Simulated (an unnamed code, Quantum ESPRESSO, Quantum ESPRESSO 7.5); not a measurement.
# Charging Ca(111), 5 layers

Aim: potential against charge for Ca(111), 5 layers facing a metal electrode, and the capacitance that follows.

Main program and level: Quantum ESPRESSO 7.5; plane-wave DFT, PBE, GBRV ultrasoft pseudopotentials (geometry by the unnamed code with PAW datasets; geometry under PBE).

**Measured values to reproduce.**

“Anisotropic work function of elemental crystals” (2019, arxiv:1902.07811) quotes from earlier work for Ca (polycrystalline sample, no single face): work function, loosely compared (polycrystalline sample, no single face) 2.87 eV.

## Step 1: Starting point

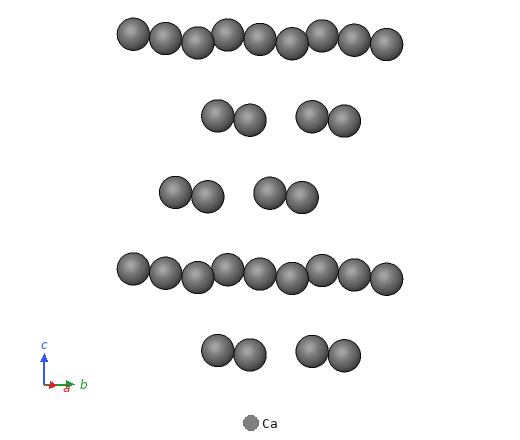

Start, viewed from the side, with the c axis up; calcium grey. 2×2×1 cells are drawn. Some periodic images of atoms are drawn too.

The cell holds 5 atoms: 5 Ca. Cell: a = 3.946 Å, b = 3.946 Å, c = 27.886 Å, α = 90.0°, β = 90.0°, γ = 60.0°. It derives from Ca. Vacuum lies along c.

## Step 2: Relaxation with the unnamed code

A relaxation in the unnamed code fixes the structure of this slab for the runs on it.

The input, input.yaml:

```yaml
crystal:
  lattice:
    - [3.945655839, 0.0, 0.0]
    - [1.9728279195, 3.4170381912, 0.0]
    - [0.0, 0.0, 27.8864580083]
  atoms:
    - { symbol: Ca, position: [0.6666666667, 0.6666666667, 0.2689477451] }
    - { symbol: Ca, position: [0.0, 0.0, 0.3844738725] }
    - { symbol: Ca, position: [0.3333333333, 0.3333333333, 0.5] }
    - { symbol: Ca, position: [0.6666666667, 0.6666666667, 0.6155261275] }
    - { symbol: Ca, position: [0.0, 0.0, 0.7310522549] }
kpoints:
  mp_grid: { grid: [6, 6, 1] }
hamiltonian:
  xc: pbe
scf:
  occupations: { method: fermi_dirac, width: 0.1 }
  convergence: { dr2_threshold: 1.0e-08 }
efield:
  axis: 3
  dipole_correction: true
  ramp_position: 0.97
  ramp_width: 0.04
relax:
  f_tol: 0.01
  constraints: [{ sites: [0, 1, 2] }]
output:
  write_potential: true
  write_density: true
  volumetric_format: npy
```

Launch:

```bash
$ dft run input.yaml --threads 4 --pin off --max-ram 8192MiB --backend cpu --events-out ev --progress --plain --runs-dir out
```

Numbers of over 12 decimals in the logs are rounded to 6 here.

What it wrote:

```text
Engine: dft, aarch64-unknown-linux-gnu
Pseudopotentials: kind: paw
Pseudopotential: Ca, paw, valence charge 10, recommended cutoff 420 eV (normal), Ca.paw
Functional definition: PBE
  parameter kappa = 0.804
  parameter beta = 0.066725
  exchange = pbe_x(kappa = kappa, mu = beta*pi^2/3)
  correlation = pbe_c(beta = beta)
Crystal: 5 atoms, lattice volume = 375.978 Å³
Basis set: ecut = 420 eV, 7461 PW (Γ), exchange–correlation on 54×54×384 points (8 copies of the dense FFT grid, shifted against one another)
Bands: 30, of which v1, the nominal top of the filled ones, is band 25 counted from 1 (24 counted from 0)
Symmetry: 6 space group operations
k-points: 7 of 36 (time reversal used)
Non-local potential: Ca, projectors of the file, l = 0: 3, l = 1: 2, l = 2: 2
PAW form: soft (Blöchl's): semilocal exchange-correlation on the pseudo side does not see the compensation charge
PAW one-centre angular grid: Ca, 110 points (default); XC on 64 Gauss nodes
Initial density: superposition of atomic densities (neutral atoms: chi_scale 0, normalization atom), corrected by the library's trained network
Initial wavefunctions: pseudopotential atomic-orbital guess
Functional: x = pbe(κ = 0.804, μ = 0.219515), c = pbe(β = 0.066725)
SCF iter   1: F=—  HF=-9083.646327 eV  |F-HF|=—  |Δ(HF+E_count)|=         —  Δρ=2.62e-3  dr2=1.45e0  ethr=1.77e-3  p=0.000 e·Å  D=1.03e-4 V/Å  ΔV_dip=-0.00 eV  dr2_dipole=8.84e-5  V_vac-E_F(+/−)=2.84/2.84 eV  ⟨swp⟩=12.9  Hψ=2612  notcnv=0
efield: sawtooth ramp at fractional position 0.9700 (set: `efield.ramp_position`, or a place that a band, a saddle search or an elastic batch's reference lends), width 0.0400; the density the first Hamiltonian is built on has a dipole p = 0.000 e·Å; the dipole correction subtracts the counter field D = 1.03e-4 V/Å, which shifts the + side's vacuum level by -0.00 eV against the − side's; the planar-averaged density in the ramp window peaks in size at 6.7e-6 e/Å³
automatic band count: the SCF goes on with 35 bands, as 30 were too few: the levels above may hold too much charge
preconditioner: auto → LDOS  [metal: Δε(μ)=0.102 eV  Ē_g=2.344 eV  σ=0.100 eV  W_gap=0.25  n_scr=46 (ndim 8)  ℏωp=6.1 eV  f_vac=0.369  D(μ)=7.74/eV (n_scr^D=46)  β→1.0]
SCF iter   2: F=—  HF=-9083.608139 eV  |F-HF|=—  |Δ(HF+E_count)|=   3.82e-2  Δρ=9.32e-4  dr2=6.34e-3  ethr=1.77e-3  p=0.000 e·Å  D=2.70e-5 V/Å  ΔV_dip=-0.00 eV  dr2_dipole=2.01e-6  V_vac-E_F(+/−)=3.01/3.01 eV  ⟨swp⟩=1.1  Hψ=302  notcnv=0
SCF iter   3: F=—  HF=-9083.608744 eV  |F-HF|=—  |Δ(HF+E_count)|=   6.05e-4  Δρ=7.74e-4  dr2=1.01e-2  ethr=1.27e-5  p=0.000 e·Å  D=2.17e-5 V/Å  ΔV_dip=-0.00 eV  dr2_dipole=1.07e-7  V_vac-E_F(+/−)=3.00/3.00 eV  ⟨swp⟩=2.0  Hψ=393  notcnv=0
SCF iter   4: F=—  HF=-9083.607918 eV  |F-HF|=—  |Δ(HF+E_count)|=   8.26e-4  Δρ=1.93e-4  dr2=2.23e-4  ethr=1.27e-5  p=0.000 e·Å  D=1.78e-5 V/Å  ΔV_dip=-0.00 eV  dr2_dipole=5.87e-9  V_vac-E_F(+/−)=3.01/3.01 eV  ⟨swp⟩=2.0  Hψ=323  notcnv=0
SCF iter   5: F=—  HF=-9083.607892 eV  |F-HF|=—  |Δ(HF+E_count)|=   2.68e-5  Δρ=3.27e-5  dr2=1.42e-5  ethr=4.47e-7  p=0.000 e·Å  D=1.36e-5 V/Å  ΔV_dip=-0.00 eV  dr2_dipole=8.90e-10  V_vac-E_F(+/−)=3.01/3.01 eV  ⟨swp⟩=2.1  Hψ=411  notcnv=0
SCF iter   6: F=—  HF=-9083.607883 eV  |F-HF|=—  |Δ(HF+E_count)|=   8.13e-6  Δρ=1.37e-5  dr2=9.81e-7  ethr=2.85e-8  p=0.000 e·Å  D=1.23e-5 V/Å  ΔV_dip=-0.00 eV  dr2_dipole=3.61e-12  V_vac-E_F(+/−)=3.02/3.02 eV  ⟨swp⟩=2.9  Hψ=423  notcnv=0
SCF iter   7: F=—  HF=-9083.608083 eV  |F-HF|=—  |Δ(HF+E_count)|=   1.99e-4  Δρ=4.46e-6  dr2=1.32e-7  ethr=1.96e-9  p=0.000 e·Å  D=1.19e-5 V/Å  ΔV_dip=-0.00 eV  dr2_dipole=2.66e-11  V_vac-E_F(+/−)=3.02/3.02 eV  ⟨swp⟩=2.3  Hψ=416  notcnv=0
SCF iter   8: F=—  HF=-9083.608083 eV  |F-HF|=—  |Δ(HF+E_count)|=  4.75e-10  Δρ=1.26e-6  dr2=1.38e-8  ethr=2.64e-10  p=0.000 e·Å  D=1.17e-5 V/Å  ΔV_dip=-0.00 eV  dr2_dipole=4.90e-12  V_vac-E_F(+/−)=3.02/3.02 eV  ⟨swp⟩=2.0  Hψ=347  notcnv=0
SCF iter   9: F=-9083.608083 eV  HF=-9083.608083 eV  |F-HF|=1.67e-9  |Δ(HF+E_count)|=   3.58e-9  Δρ=3.12e-7  dr2=2.45e-9  ethr=2.00e-11  p=0.000 e·Å  D=1.16e-5 V/Å  ΔV_dip=-0.00 eV  dr2_dipole=1.50e-13  V_vac-E_F(+/−)=3.02/3.02 eV  ⟨swp⟩=8.6  Hψ=1425  notcnv=0
WARN: efield: at this solve's end the planar-averaged density reaches 1.09e-5 e/Å³ inside the ramp window [0.9341, 0.0459] (bound 1e-5 e/Å³); the window's nearer edge stands 5.66 Å from this solve's nearest atom along the axis. Its work functions, free energy, forces, stress, dipole, levels and responses can be off, and this figure does not tell by how much. A short vacuum, a low `basis.ecutwfc` or `basis.ecutrho_ratio` and negative occupations (`scf.occupations.method`) can put density there. See the manual's quickstart, § The vacuum guard
SCF 1 converged in 9 iterations: F = -9083.608083 eV  dr2 = 2.45e-9
  greatest PAW one-centre occupation: 0.996 electrons in one spin orbital (limit 2), on the Ca atom at site 4 (counted from 0), in its partial waves of l = 0
relax step   1: F+E_penalty+E_count = -9083.60808281 eV  Δ(F+E_penalty+E_count) = +0.000e0 eV  max|allowed force component| = 7.685e-2 eV/Å  Δτ_max = 0.0000 Å  (9 SCF iters, accepted)
Bands: 35, of which v1, the nominal top of the filled ones, is band 25 counted from 1 (24 counted from 0)
Initial density: handed on by an earlier stage of this run
Initial wavefunctions: those handed on with the density
iter 1 solved again at ethr=1.16e-4 eV; its pass at ethr=3.10e-3 eV (dr2=5.78e-2 eV) is discarded
SCF iter   1: F=—  HF=-9083.612309 eV  |F-HF|=—  |Δ(HF+E_count)|=         —  Δρ=6.78e-4  dr2=3.27e-2  ethr=1.16e-4  p=0.000 e·Å  D=1.15e-5 V/Å  ΔV_dip=-0.00 eV  dr2_dipole=7.13e-4  V_vac-E_F(+/−)=3.02/3.02 eV  ⟨swp⟩=1.6  Hψ=853  notcnv=0
efield: sawtooth ramp at fractional position 0.9700 (set: `efield.ramp_position`, or a place that a band, a saddle search or an elastic batch's reference lends), width 0.0400; the density the first Hamiltonian is built on has a dipole p = 0.000 e·Å; the dipole correction subtracts the counter field D = 1.15e-5 V/Å, which shifts the + side's vacuum level by -0.00 eV against the − side's; the planar-averaged density in the ramp window peaks in size at 1.1e-5 e/Å³
preconditioner: auto → LDOS  [metal: Δε(μ)=0.037 eV  Ē_g=2.361 eV  σ=0.100 eV  W_gap=0.09  n_scr=46 (ndim 8)  ℏωp=6.1 eV  f_vac=0.371  D(μ)=7.48/eV (n_scr^D=46)  β→1.0]
SCF iter   2: F=—  HF=-9083.611039 eV  |F-HF|=—  |Δ(HF+E_count)|=   1.27e-3  Δρ=3.32e-4  dr2=1.59e-3  ethr=6.55e-5  p=0.003 e·Å  D=1.41e-3 V/Å  ΔV_dip=-0.04 eV  dr2_dipole=4.62e-4  V_vac-E_F(+/−)=2.98/3.02 eV  ⟨swp⟩=1.3  Hψ=248  notcnv=0
SCF iter   3: F=—  HF=-9083.610888 eV  |F-HF|=—  |Δ(HF+E_count)|=   1.51e-4  Δρ=1.48e-4  dr2=2.59e-4  ethr=3.19e-6  p=0.002 e·Å  D=7.65e-4 V/Å  ΔV_dip=-0.02 eV  dr2_dipole=3.26e-6  V_vac-E_F(+/−)=3.00/3.02 eV  ⟨swp⟩=2.0  Hψ=379  notcnv=0
SCF iter   4: F=—  HF=-9083.610859 eV  |F-HF|=—  |Δ(HF+E_count)|=   2.91e-5  Δρ=3.28e-5  dr2=2.13e-5  ethr=5.19e-7  p=0.001 e·Å  D=7.02e-4 V/Å  ΔV_dip=-0.02 eV  dr2_dipole=2.99e-6  V_vac-E_F(+/−)=3.00/3.02 eV  ⟨swp⟩=2.0  Hψ=280  notcnv=0
SCF iter   5: F=—  HF=-9083.610834 eV  |F-HF|=—  |Δ(HF+E_count)|=   2.52e-5  Δρ=1.16e-5  dr2=1.30e-6  ethr=4.26e-8  p=0.001 e·Å  D=5.78e-4 V/Å  ΔV_dip=-0.02 eV  dr2_dipole=9.54e-9  V_vac-E_F(+/−)=3.00/3.02 eV  ⟨swp⟩=2.0  Hψ=313  notcnv=0
SCF iter   6: F=—  HF=-9083.611031 eV  |F-HF|=—  |Δ(HF+E_count)|=   1.98e-4  Δρ=3.38e-6  dr2=6.11e-8  ethr=2.59e-9  p=0.001 e·Å  D=5.13e-4 V/Å  ΔV_dip=-0.01 eV  dr2_dipole=3.71e-9  V_vac-E_F(+/−)=3.00/3.02 eV  ⟨swp⟩=2.0  Hψ=414  notcnv=0
SCF iter   7: F=—  HF=-9083.611031 eV  |F-HF|=—  |Δ(HF+E_count)|=   4.02e-9  Δρ=1.14e-6  dr2=1.42e-8  ethr=2.00e-11  p=0.001 e·Å  D=4.97e-4 V/Å  ΔV_dip=-0.01 eV  dr2_dipole=1.56e-9  V_vac-E_F(+/−)=3.00/3.02 eV  ⟨swp⟩=9.3  Hψ=1490  notcnv=0
SCF iter   8: F=-9083.611031 eV  HF=-9083.611031 eV  |F-HF|=6.64e-10  |Δ(HF+E_count)|=   3.22e-9  Δρ=4.68e-7  dr2=2.03e-9  ethr=2.00e-11  p=0.001 e·Å  D=4.91e-4 V/Å  ΔV_dip=-0.01 eV  dr2_dipole=3.93e-11  V_vac-E_F(+/−)=3.00/3.02 eV  ⟨swp⟩=8.1  Hψ=1264  notcnv=0
SCF 2 converged in 8 iterations: F = -9083.611031 eV  dr2 = 2.03e-9
relax step   2: F+E_penalty+E_count = -9083.61103131 eV  Δ(F+E_penalty+E_count) = -2.948e-3 eV  max|allowed force component| = 4.665e-2 eV/Å  Δτ_max = 0.0585 Å  (8 SCF iters, accepted)
SCF iter   1: F=—  HF=-9083.610857 eV  |F-HF|=—  |Δ(HF+E_count)|=         —  Δρ=1.05e-3  dr2=1.78e-1  ethr=1.23e-3  p=0.001 e·Å  D=4.91e-4 V/Å  ΔV_dip=-0.01 eV  dr2_dipole=1.26e-1  V_vac-E_F(+/−)=3.01/3.02 eV  ⟨swp⟩=4.3  Hψ=617  notcnv=0
efield: sawtooth ramp at fractional position 0.9700 (set: `efield.ramp_position`, or a place that a band, a saddle search or an elastic batch's reference lends), width 0.0400; the density the first Hamiltonian is built on has a dipole p = 0.001 e·Å; the dipole correction subtracts the counter field D = 4.91e-4 V/Å, which shifts the + side's vacuum level by -0.01 eV against the − side's; the planar-averaged density in the ramp window peaks in size at 9.8e-6 e/Å³
preconditioner: auto → LDOS  [metal: Δε(μ)=0.086 eV  Ē_g=2.397 eV  σ=0.100 eV  W_gap=0.21  n_scr=46 (ndim 8)  ℏωp=6.1 eV  f_vac=0.376  D(μ)=7.50/eV (n_scr^D=46)  β→1.0]
SCF iter   2: F=—  HF=-9083.616671 eV  |F-HF|=—  |Δ(HF+E_count)|=   5.81e-3  Δρ=1.03e-3  dr2=3.04e-1  ethr=3.55e-4  p=0.009 e·Å  D=4.44e-3 V/Å  ΔV_dip=-0.12 eV  dr2_dipole=2.66e-1  V_vac-E_F(+/−)=2.92/3.04 eV  ⟨swp⟩=1.7  Hψ=306  notcnv=0
SCF iter   3: F=—  HF=-9083.613070 eV  |F-HF|=—  |Δ(HF+E_count)|=   3.60e-3  Δρ=4.34e-4  dr2=6.14e-2  ethr=3.55e-4  p=0.005 e·Å  D=2.42e-3 V/Å  ΔV_dip=-0.07 eV  dr2_dipole=4.96e-2  V_vac-E_F(+/−)=2.96/3.03 eV  ⟨swp⟩=1.0  Hψ=245  notcnv=0
SCF iter   4: F=—  HF=-9083.612783 eV  |F-HF|=—  |Δ(HF+E_count)|=   2.87e-4  Δρ=3.89e-4  dr2=2.25e-2  ethr=1.23e-4  p=0.002 e·Å  D=9.67e-4 V/Å  ΔV_dip=-0.03 eV  dr2_dipole=1.69e-2  V_vac-E_F(+/−)=2.98/3.01 eV  ⟨swp⟩=1.0  Hψ=245  notcnv=0
SCF iter   5: F=—  HF=-9083.612482 eV  |F-HF|=—  |Δ(HF+E_count)|=   3.01e-4  Δρ=1.85e-4  dr2=8.50e-3  ethr=4.49e-5  p=0.002 e·Å  D=1.10e-3 V/Å  ΔV_dip=-0.03 eV  dr2_dipole=6.67e-3  V_vac-E_F(+/−)=2.98/3.01 eV  ⟨swp⟩=1.0  Hψ=245  notcnv=0
SCF iter   6: F=—  HF=-9083.612356 eV  |F-HF|=—  |Δ(HF+E_count)|=   1.26e-4  Δρ=4.88e-5  dr2=6.15e-4  ethr=1.70e-5  p=0.003 e·Å  D=1.27e-3 V/Å  ΔV_dip=-0.04 eV  dr2_dipole=4.85e-4  V_vac-E_F(+/−)=2.98/3.01 eV  ⟨swp⟩=1.0  Hψ=245  notcnv=0
SCF iter   7: F=—  HF=-9083.612354 eV  |F-HF|=—  |Δ(HF+E_count)|=   2.71e-6  Δρ=1.02e-5  dr2=6.96e-6  ethr=1.23e-6  p=0.003 e·Å  D=1.27e-3 V/Å  ΔV_dip=-0.04 eV  dr2_dipole=4.42e-6  V_vac-E_F(+/−)=2.98/3.01 eV  ⟨swp⟩=1.0  Hψ=245  notcnv=0
SCF iter   8: F=—  HF=-9083.612534 eV  |F-HF|=—  |Δ(HF+E_count)|=   1.80e-4  Δρ=2.45e-6  dr2=4.41e-7  ethr=1.39e-8  p=0.003 e·Å  D=1.27e-3 V/Å  ΔV_dip=-0.04 eV  dr2_dipole=3.36e-7  V_vac-E_F(+/−)=2.98/3.01 eV  ⟨swp⟩=1.3  Hψ=248  notcnv=0
SCF iter   9: F=—  HF=-9083.612534 eV  |F-HF|=—  |Δ(HF+E_count)|=   1.69e-8  Δρ=8.23e-7  dr2=5.48e-8  ethr=8.81e-10  p=0.003 e·Å  D=1.26e-3 V/Å  ΔV_dip=-0.03 eV  dr2_dipole=3.01e-8  V_vac-E_F(+/−)=2.98/3.01 eV  ⟨swp⟩=1.9  Hψ=264  notcnv=0
SCF iter  10: F=-9083.612534 eV  HF=-9083.612534 eV  |F-HF|=3.30e-9  |Δ(HF+E_count)|=   2.95e-9  Δρ=5.46e-7  dr2=4.95e-9  ethr=2.00e-11  p=0.003 e·Å  D=1.25e-3 V/Å  ΔV_dip=-0.03 eV  dr2_dipole=2.12e-9  V_vac-E_F(+/−)=2.98/3.01 eV  ⟨swp⟩=8.4  Hψ=1365  notcnv=0
SCF 3 converged in 10 iterations: F = -9083.612534 eV  dr2 = 4.95e-9
relax step   3: F+E_penalty+E_count = -9083.61253361 eV  Δ(F+E_penalty+E_count) = -1.502e-3 eV  max|allowed force component| = 7.847e-3 eV/Å  Δτ_max = 0.0819 Å  (10 SCF iters, accepted)
NSCF: frozen V_eff on 7 k-points
the search or the solves at the SCF's close seem to have found levels that the self-consistency loop had missed (the run counts 1). By its estimate they hold 1.99e-7 electrons. The energies and the density leave them out; if the run goes on with those levels, later outputs use occupations computed again with them
WARN: The output density's exchange-correlation potential varies sharply where the density is thin. Do not read a vacuum level from v_tot or v_xc, or from such a field of the output density. On a cell that repeats whose density bears no net charge and no dipole along the vacuum's axis use v_es (v_loc + v_h of the components); under efield.dipole_correction with no amplitude use v_es + v_field, which holds any externa [...]
SCF converged after 10 iterations
Free energy (F): -9083.612534 eV
Harris-Foulkes:  -9083.612534 eV  (|F-HF|=3.30e-9)
Internal energy: -9083.370403 eV  (E = F + TS)
E sigma→0 (E₀):  -9083.491468 eV
Entropy (-TS):   -0.242131 eV (-48.426 meV/atom)
Fermi energy:    1.589355 eV
Dipole field:    D = 0.001296 V/Å  (p = 0.002693 e·Å, saw-weighted, corrected)
Work function:   Φ+ = 2.9793 eV   Φ− = 3.0156 eV
Levels:          The Fermi level and band energies are counted from a zero that moves with the ramp; work functions are not
--- Per-component energies (eV) ---
  E_band       = -1051.875440
  E_kinetic    = 1375.538052
  E_local      = -19158.862211  (includes V_loc(G=0)·N_el)
  E_nonlocal   = 318.216649
  E_hartree    = 8790.232786
  E_xc         = -678.016088
  E_vxc        = -844.967424  (∫ρ·V_xc dr)
  E_paw        = -4291.114178  (= ΣΔE_a)
  E_vpaw       = -322.252197  (= ΣTr[D̂ρ^β])
  E_aug_tail   = -0.000030  (compensation charges beyond the density's cutoff)
  E_efield     = 0.000002  (sawtooth field / dipole correction)
  E_vefield    = -0.015789  (∫n·V_field dr)
  E_ewald      = 4560.634615
  E_smearing   = -0.242131  (= −TS)
  E_closure    = 0.000000  (closes the sum)
  Σ components = -9083.612534   (vs F -9083.612534, Δ=0.00e0)
--- Forces (eV/Å), atoms counted from 1 ---
  atom   1  Ca     0.00000000     0.00000000     0.07880834
  atom   2  Ca     0.00000000     0.00000000    -0.04676967
  atom   3  Ca    -0.00000000     0.00000000    -0.03010595
  atom   4  Ca     0.00000000    -0.00000000    -0.00784650
  atom   5  Ca    -0.00000000    -0.00000000     0.00589935
  max |Σ_I F_I| component: 1.44e-5 eV/Å
--- Band table (eV; the first three rows and the last of 7) ---
  k-point 0: bands = [... 21 lower, -1.9734, -1.3951, -0.6417, 0.1470, 1.5051, 1.9179, 2.3542, 2.8173, ... 6 higher]
  k-point 1: bands = [... 21 lower, -1.5773, -1.0100, -0.2679, 0.5161, 1.5929, 2.0692, 2.4638, 2.8257, ... 6 higher]
  k-point 2: bands = [... 21 lower, -0.4985, 0.0128, 0.6777, 1.3785, 1.8016, 2.1599, 2.3151, 2.3344, ... 6 higher]
  k-point 6: bands = [... 21 lower, 1.4134, 1.4224, 1.5197, 1.6158, 1.6217, 1.8816, 2.0059, 2.0180, ... 6 higher]
--- Relaxed structure (3 steps of the walk, 3 accepted, 0 SCFs on fresh bases) ---
  F+E_penalty+E_count = -9083.61253361 eV   max|allowed force component| = 7.847e-3 eV/Å
  atoms:
    - { symbol: Ca, position: [0.666667, 0.666667, 0.268948] }
    - { symbol: Ca, position: [0.0, 0.0, 0.3844738725] }
    - { symbol: Ca, position: [0.333333, 0.333333, 0.500000] }
    - { symbol: Ca, position: [0.666667, 0.666667, 0.614259] }
    - { symbol: Ca, position: [0, 0, 0.726019] }
```

It took 7.8 s on 4 threads of Arm Neoverse V1, shared host; peak memory 0.6 GiB.

The steps of the relaxation:

```csv
step,energy less that of the first step (eV),largest force component (eV/Å)
1,0.0000,0.0769
2,-0.0029,0.0466
3,-0.0045,0.0078
```

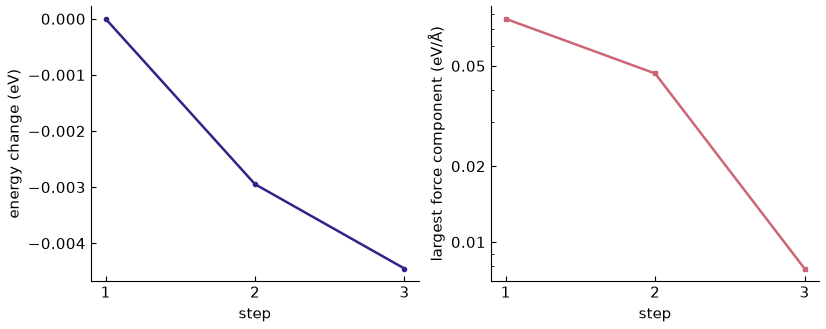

Energy and largest force along the relaxation.

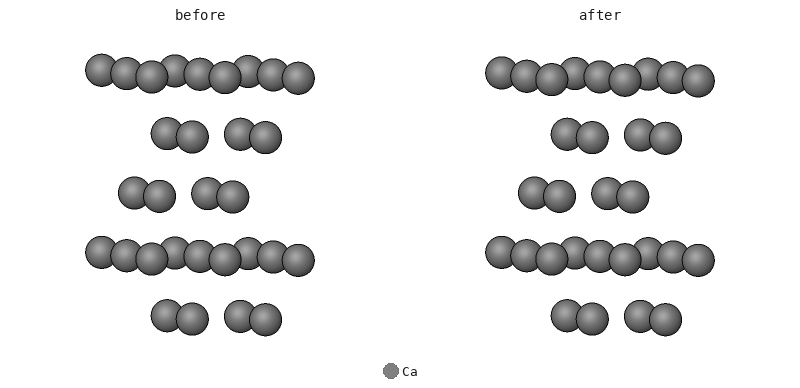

The structure before and after the relaxation, drawn at the same scale.

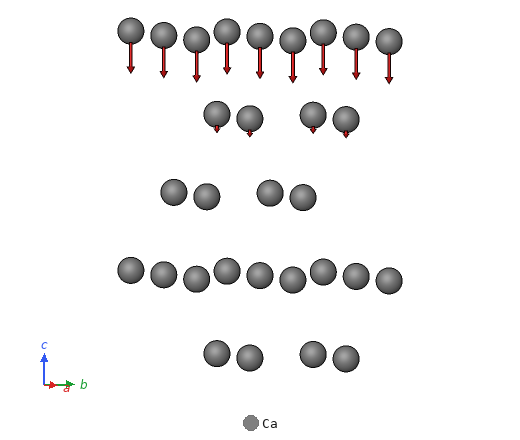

Displacements in the relaxation, exaggerated; the longest in the cell stands for 0.14 Å. 2×2×1 cells are drawn. Some periodic images of atoms are drawn too.

The atoms that moved most (Å):

```csv
atom,dx,dy,dz,length
Ca5,0.000,0.000,-0.140,0.140
Ca4,0.000,0.000,-0.035,0.035
```

The relaxed structure:

```cif
data_structure
_symmetry_space_group_name_H-M 'P 1'
_symmetry_Int_Tables_number 1
_cell_length_a 3.9457
_cell_length_b 3.9457
_cell_length_c 27.8865
_cell_angle_alpha 90.000
_cell_angle_beta 90.000
_cell_angle_gamma 60.000
_cell_volume 375.98
loop_
_atom_site_label
_atom_site_type_symbol
_atom_site_fract_x
_atom_site_fract_y
_atom_site_fract_z
_atom_site_occupancy
Ca1 Ca 0.66667 0.66667 0.26895 1
Ca2 Ca 0.00000 0.00000 0.38447 1
Ca3 Ca 0.33333 0.33333 0.50000 1
Ca4 Ca 0.66667 0.66667 0.61426 1
Ca5 Ca 0.00000 0.00000 0.72602 1
```

 Held were the atoms numbered 1, 2 and 3; the forces quoted are those on the free ones.

Read from the output:

```
free energy                     : -9083.6125 eV
energy at zero smearing         : -9083.4915 eV
smearing term TS                : 0.2421 eV
Fermi energy                    : 1.589 eV
symmetry operations             : 6
work function of the upper face : 2.979 eV
work function of the lower face : 3.016 eV
dipole along the normal         : 0.002693 e·Å
```

(Continued in part 2 of 5.)

[Logs are printed without paths, hosts, clocks, repeated set-up lines and the standing remarks that a program may print on its own settings, such as how far it seeks lower states.]

[Hosts, paths, dates, database ids (printed as entryN), source tags and the programs' standing remarks are cut or masked in the printed files.]

[Maps of the electrostatic potential energy from the unnamed code leave out the sawtooth potential of an applied field or a dipole correction, so their vacuum need not be flat; planar profiles and work functions include it.]
